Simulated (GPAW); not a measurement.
# GeTe (SMILES [Ge][Te]), step by step

We compute a structure relaxation (WC/szp(dzp)), then the harmonic vibrations (WC/szp(dzp)), then the vertical excitations (TD-WC/dzp) of GeTe. 

Program for the calculation: GPAW 26.7.0.

7 further runs of the same task are left out: 1 that didn't finish, 6 set aside as unsound or not needed.

**The experiment to reproduce.**

Huber and Herzberg, Constants of Diatomic Molecules quotes, for the gas: bond length 2.34016 Å.

The runs below are set against these values where they give the same quantity.

**1. The molecule**

GeTe has 2 atoms, charge 0, and is taken as a singlet. SMILES: `[Ge][Te]`. All atoms were displaced at random from a relaxed shape. The run starts from this shape.

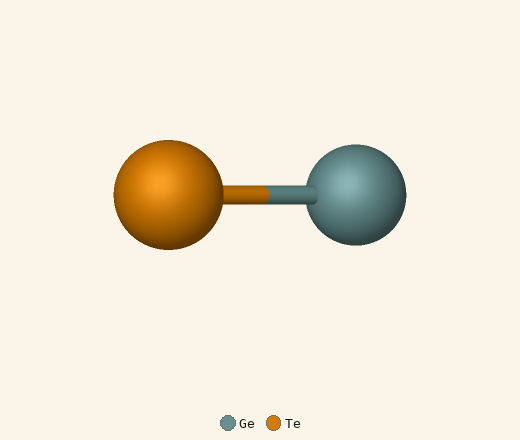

The structure, seen from a chosen angle (germanium teal, tellurium orange).

**2. A geometry optimisation at WC/szp(dzp) (scalar-relativistic datasets) (run 1)**

gs_relax.py reads:

```python
from ase.io import write
from ase.io.zmatrix import parse_zmatrix
from ase.optimize.sciopt import SciPyFminCG
from gpaw import GPAW, setup_paths
from gpaw.atom.configurations import parameters
from gpaw.atom.generator import Generator

# Structure
zmat = """
Ge
Te 1 r2
"""
values = dict(r2=2.297892)
atoms = parse_zmatrix(zmat, defs=values)
atoms.center(vacuum=4.5)

# Generate the setups first
for symbol in ["Ge", "Te"]:
    Generator(symbol, xcname="WC", scalarrel=True, nofiles=True, txt=None).run(**parameters[symbol])
setup_paths.insert(0, ".")

# DFT calculator
calc = GPAW(mode="lcao",
            xc="WC",
            h=0.22,
            basis="szp(dzp)",
            maxiter=120,
            symmetry="off",
            txt="-")
atoms.calc = calc

opt = SciPyFminCG(atoms, trajectory="gs.traj")
converged = opt.run(fmax=0.05, steps=100)
print("Converged:", converged)
print(f"Final energy = {atoms.get_potential_energy():.5f} eV")
print(f"r(Te1-Ge0): {atoms.get_distance(1, 0):.4f} Ang")
write("relaxed.xyz", atoms)
```

Run with:

```bash
$ OMP_NUM_THREADS=1 python gs_relax.py
```

Log:

```text
[...]
Number of symmetries: 1
[...]
  Number of IBZ points: 1
[...]
basis functions: 18
Spin-components: 1 (collinear spins)
Bands:           8
[...]
  Valence electrons: 10.0
[...]
  Grid points: [52 40 40]
  Charge: 0.0  # |e|
[...]
    cutoffs:
[...]
occupation numbers:
  # Zero width
[...]
xc functional:
  name: WC with 2 nearest neighbor stencil
[...]
|iter     |     time |      energy | eigst |  dens |
[...]
|iter:   1| 00:00:02 |   -5.523132 |      c|       |
[...]
Converged in 8 steps
[...]
dipole moment: (-0.113134, 0.000000, -0.000000)  # |e|*Ang
Fermi level: -4.656
[...]
Converged in 7 steps
[...]
Converged in 7 steps
[...]
|iter:   7| 00:00:12 |   -5.527501c|      c| -4.81c|
Converged in 7 steps
[...]
Energy contributions relative to reference atoms: (reference = -241853.998924)
Energy contributions:
  Kinetic:          12.842279
  Coulomb:         -13.363124
  Zero:             -0.001667
  External:          0.000000
  Xc:               -5.004989
  Entropy:           0.000000
  Spinorbit:         0.000000
  ----------------------------
  Free energy:      -5.527501
  Extrapolated:     -5.527501
dipole moment: (-0.179393, -0.000000, -0.000000)  # |e|*Ang
Fermi level: -4.604
[...]
Gap: 2.745 eV
Transition (v -> c):
[...]
Forces  # eV/Ang
|        x |       y |       z |
|----------|---------|---------|
| -0.00428 | 0.00000 | 0.00000 |  # Ge   0
| -0.00246 | 0.00000 | 0.00000 |  # Te   1
Force computation time: 0.082  # s
SciPyFminCG:    2 hh:mm:ss       -5.527501        0.004278
Converged: True
Final energy = -5.52750 eV
r(Te1-Ge0): 2.4106 Ang
```

Run time: 14 s. Hardware: 1 thread of Intel Xeon 6975P-C (Granite Rapids), shared host; peak memory 0.29 GiB.

The path in brief:

```
step  energy from the first frame kept (eV)  largest force (eV/Å)
   0                                 0.0000                2.2834
   1                                -0.0999                0.8460
   2                                -0.1194                0.0043
```

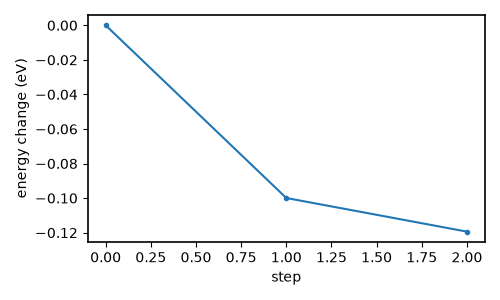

Energy along the run.

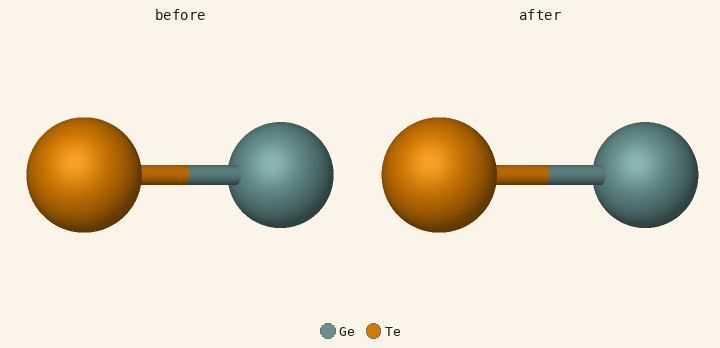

Before and after, at one scale.

After the run. Bond lengths: Ge1–Te2 2.411 Å.

**3. Vibrational wavenumbers at WC/szp(dzp) (scalar-relativistic datasets, shape linear) (run 2)**

relaxed.xyz reads:

```xyz
2
Lattice="11.297892000000001 0.0 0.0 0.0 9.0 0.0 0.0 0.0 9.0" Properties=species:S:1:pos:R:3:magmoms:R:1:forces:R:3 free_energy=-5.527500504087983 energy=-5.527500504087983 dipole="-0.1793934910516088 -3.008024183167442e-14 -6.016048366334884e-14" magmom=0.0 pbc="F F F"
Ge       4.44352182       4.50000000       4.50000000       0.00000000      -0.00427832       0.00000000       0.00000000
Te       6.85415265       4.50000000       4.50000000       0.00000000      -0.00245589       0.00000000       0.00000000
```

vib.py reads:

```python
from ase.io import read
from ase.thermochemistry import IdealGasThermo
from ase.vibrations import Infrared
from gpaw import GPAW, setup_paths
from gpaw.atom.configurations import parameters
from gpaw.atom.generator import Generator

# Atomic positions
atoms = read('relaxed.xyz')

# No datasets are shipped for this functional: make them
for symbol in ['Ge', 'Te']:
    Generator(symbol, xcname='WC', scalarrel=True, nofiles=True, txt=None).run(**parameters[symbol])
setup_paths.insert(0, '.')

# Ground state
dft = GPAW(mode='lcao',
           basis='szp(dzp)',
           h=0.22,
           xc='WC',
           convergence={'density': 1e-05},
           maxiter=120,
           symmetry='off',
           txt='gs.txt')
atoms.calc = dft

energy = atoms.get_potential_energy()
vib = Infrared(atoms, delta=0.01)
vib.run()
vib.summary()
freqs = vib.get_frequencies()
zpe = vib.get_zero_point_energy()
intensities = vib.intensities

thermo = IdealGasThermo(vib_energies=vib.get_energies(), potentialenergy=energy, atoms=atoms, geometry='linear',
                        symmetrynumber=1, spin=0.0, ignore_imag_modes=True)
H = thermo.get_enthalpy(600.0, verbose=False)
S = thermo.get_entropy(600.0, 100000.0, verbose=False)
G = thermo.get_gibbs_energy(temperature=600.0, pressure=100000.0)
```

Run with:

```bash
$ python vib.py > vib.log
```

Log:

```text
-------------------------------------
 Mode    Frequency        Intensity
  #    meV     cm^-1   (D/Å)^2 amu^-1
-------------------------------------
  0    6.0i     48.3i     0.0000
  1    4.8i     38.8i     0.0010
  2    4.8i     38.7i     0.0010
  3    9.8      78.9      0.0018
  4    9.8      78.9      0.0018
  5   38.3     308.5      0.1598
-------------------------------------
Zero-point energy: 0.029 eV
Static dipole moment: 0.862 D
Maximum force on atom in `equilibrium`: 0.0043 eV/Å

Enthalpy components at T = 600.00 K:
===============================
Enthalpy components at T = 600.00 K:
===============================
E_pot                 -5.528 eV
E_ZPE                  0.019 eV
Cv_trans (0->T)        0.078 eV
Cv_rot (0->T)          0.052 eV
Cv_vib (0->T)          0.035 eV
-------------------------------
U                     -5.344 eV
===============================
(C_v -> C_p)           0.052 eV
-------------------------------
H                     -5.292 eV
===============================

Entropy components at T = 600.00 K and P = 100000.0 Pa:
=================================================
{"":15s}{"S":13s}     {"T*S:13s}
S_trans (1 bar)    0.0019639 eV/K        1.178 eV
S_rot              0.0008448 eV/K        0.507 eV
S_elec             0.0000000 eV/K        0.000 eV
S_vib              0.0001141 eV/K        0.068 eV
S (1 bar -> P)    -0.0000000 eV/K       -0.000 eV
-------------------------------------------------
S                  0.0029227 eV/K        1.754 eV
=================================================

Free energy components at T = 600.00 K and P = 100000.0 Pa:
=======================
    H         -5.292 eV
 -T*S         -1.754 eV
-----------------------
    G         -7.046 eV
=======================
```

gs.txt:

```text
__  _  _
 | _ |_)|_||  |
 |__||  | ||/\| - 26.7.0

units:  Angstrom and eV
cores:  1
OpenMP: False

Versions:
  Python: 3.12.14
  ASE:    3.29.0
  Numpy:  2.5.5
  Scipy:  1.18.1
  Libxc:  7.0.0

        _gpaw.cpython-312-x86_64-linux-gnu.so

[... 149 lines left out ...]
Reference energy: -241853.998924  # eV
[... 169 lines left out ...]
convergence criteria:
[... 28 lines left out ...]
  Free energy:      -5.527542
[... 63 lines left out ...]
- Maximum [total energy] change in last 3 cyles: 0.0005 eV / valence electron
[... 30 lines left out ...]
dipole moment: (-0.179399, -0.000000, -0.000752)  # |e|*Ang
[... 11 lines left out ...]
Gap: 2.745 eV
Transition (v -> c):
  (s=0, k=0, n=4, [0.00, 0.00, 0.00]) -> (s=0, k=0, n=5, [0.00, 0.00, 0.00])
No difference between direct/indirect transitions
vacuum-level: 0.000  # V

Forces  # eV/Ang
|        x |        y |       z |
|----------|----------|---------|
| -0.00392 | -0.00000 | 0.00007 |  # Ge   0
| -0.00405 |  0.00000 | 0.00702 |  # Te   1

Force computation time: 0.043  # s

timing:  # [seconds]
  Total:  34.112  # ━━━━━━━━━━━━━━━━━━━━━━━━━━━━━━━━━━━━━━━━━━━━━━━━━━━━━━━━━
  Init:    2.220  # ━━━╸
  SCF:    26.426  # ━━━━━━━━━━━━━━━━━━━━━━━━━━━━━━━━━━━━━━━━━━━━
  Forces:  0.838  # ━╸
  Move:    4.500  # ━━━━━━━╸
```

It took 36 s on 1 thread of Intel Xeon 6975P-C (Granite Rapids), shared host; peak memory 0.32 GiB.

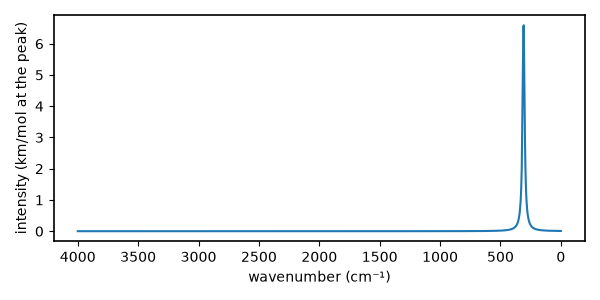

Harmonic infrared spectrum, unscaled, lines broadened by 10 cm⁻¹.

**4. The excited states at TD-WC/dzp (scalar-relativistic datasets, restrict {'jend': 14}) (run 3)**

relaxed.xyz is that of step 3.

mol_lr.py reads:

```python
from ase.io import read
from ase.units import Hartree
from gpaw import GPAW, setup_paths
from gpaw.atom.configurations import parameters
from gpaw.atom.generator import Generator
from gpaw.lrtddft import LrTDDFT

# Structure
mol = read('relaxed.xyz')

# No datasets are shipped for this functional: make them
for symbol in ['Ge', 'Te']:
    Generator(symbol, xcname='WC', scalarrel=True, nofiles=True, txt=None).run(**parameters[symbol])
setup_paths.insert(0, '.')

# Calculator
dft = GPAW(mode='lcao',
           symmetry='off',
           basis='dzp',
           maxiter=120,
           nbands='nao',
           legacy_gpaw=True,
           h=0.22,
           xc='WC',
           txt='-')
mol.calc = dft
mol.get_potential_energy()

# Linear-response TDDFT
lr = LrTDDFT(dft, restrict={'jend': 14}, txt='lr.txt')
lr.diagonalize()
energies = [x.get_energy() * Hartree for x in lr][:8]
strengths = [x.get_oscillator_strength()[0] for x in lr][:8]
for n, (e, f) in enumerate(zip(energies, strengths), 1):
    print(f'{n:3d} {e:8.3f} eV  f = {f:.4f}')
```

Run with:

```bash
$ python mol_lr.py > mol_lr.log
```

Log:

```text
[...]
    cutoffs:
[...]
  Total Charge: 0.000000
[...]
Number of atoms: 2
[...]
Number of bands in calculation: 26
Number of valence electrons: 10
[...]
iter:   1 hh:mm:ss    -5.954455        c
[...]
Converged after 9 iterations.
Dipole moment: (-0.236251, 0.000000, -0.000000) |e|*Ang
[...]
Fermi level: -4.45660
[...]
iter:   3 hh:mm:ss    -5.790339c       c      c
Converged after 3 iterations.
Dipole moment: (-0.236251, -0.000000, -0.000000) |e|*Ang
Energy contributions relative to reference atoms: (reference = -241853.998924)
Kinetic:        +18.395265
Potential:      -18.395499
External:        +0.000000
XC:              -5.791808
Entropy (-ST):   +0.000000
Local:           +0.001704
SIC:             +0.000000
--------------------------
Free energy:     -5.790339
Extrapolated:    -5.790339
 Band  Eigenvalues  Occupancy
    0    -15.30328    2.00000
    1    -11.29936    2.00000
    2     -6.08908    2.00000
    3     -5.81833    2.00000
    4     -5.81833    2.00000
    5     -3.09486    0.00000
    6     -3.09486    0.00000
    7      0.13018    0.00000
    8      5.19546    0.00000
    9      6.29680    0.00000
   10      6.29680    0.00000
   11      8.25551    0.00000
   12      9.60047    0.00000
   13      9.60047    0.00000
[...]
Fermi level: -4.45660
Gap: 2.723 eV
Transition (v -> c):
[...]
  3    3.039 eV  f = 0.0000
  4    3.392 eV  f = 0.0013
  5    3.410 eV  f = 0.0015
  6    4.584 eV  f = 0.1454
  7    6.179 eV  f = 0.0005
  8    6.181 eV  f = 0.0004
```

lr.txt:

```text
Kohn-Sham single transitions

KSS 50 transitions (restrict={'jend': 14})
KSS TRK sum 5.62819 (9.60425,4.63104,2.64928)
KSS polarisabilities(l=0-3) 5.62819, 166.273, 11957.5, 1.12119e+06

Linear response TDDFT calculation

[... 218 lines left out ...]
Memory usage: 303.04 MiB
```

It took 69 s on 1 thread of Intel Xeon 6975P-C (Granite Rapids), shared host; peak memory 0.29 GiB.

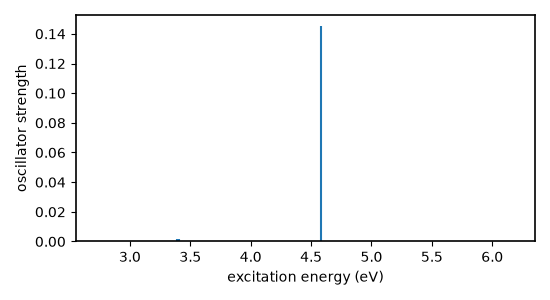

Vertical excitations as sticks.

The roots found:

```
excited state  energy (eV)  strength
            1        2.723    0.0000
            2        3.039    0.0000
            3        3.039    0.0000
            4        3.392    0.0013
            5        3.410    0.0015
            6        4.584    0.1454
            7        6.179    0.0005
            8        6.181    0.0004
```

**5. Outcome**

| quantity | value |
| --- | --- |
| run 1, WC/szp(dzp): energy as printed (from the program's reference atoms) | -5.5275 eV |
| run 1, WC/szp(dzp): dipole moment | 0.86 D |
| run 1, WC/szp(dzp): HOMO energy | -5.98 eV |
| run 1, WC/szp(dzp): LUMO energy | -3.23 eV |
| run 1, WC/szp(dzp): HOMO–LUMO gap | 2.74 eV |
| run 1, WC/szp(dzp): bond length | 2.411 Å |
| run 2, WC/szp(dzp): harmonic wavenumber | 308 cm⁻¹ |
| run 2, WC/szp(dzp): zero-point energy | 1.8 kJ/mol |
| run 2, WC/szp(dzp): ideal-gas entropy at 600 K and 100000 Pa (symmetry number 1 as used) | 67.4 cal/(mol K) |
| run 3, TD-WC/dzp: energy as printed (from the program's reference atoms) | -5.7903 eV |
| run 3, TD-WC/dzp: dipole moment (of the density that the program reports) | 1.13 D |
| run 3, TD-WC/dzp: HOMO energy (WC Kohn–Sham orbitals) | -5.82 eV |
| run 3, TD-WC/dzp: LUMO energy (WC Kohn–Sham orbitals) | -3.09 eV |
| run 3, TD-WC/dzp: HOMO–LUMO gap (WC Kohn–Sham orbitals) | 2.72 eV |
| run 3, TD-WC/dzp: lowest singlet excitation energy | 2.72 eV |

In words: The optimisation (run 1, WC/szp(dzp)) took 2 steps and changed the energy by -0.119 eV. At WC/szp(dzp): Experiment gives 2.340 Å for the bond length (Huber and Herzberg, Constants of Diatomic Molecules), so the computed value is 0.070 Å (3 %) too high. The one mode (run 2, WC/szp(dzp)) is real, so the shape is a minimum at this level. The brightest of the 8 transitions from the ground state lies at 4.58 eV (270 nm, f = 0.145); the lowest, at 2.72 eV, has f = 0.000. Roots above 5.8 eV lie over the negative of the HOMO energy, where those of Rydberg kind are poorly described; valence roots are less touched.
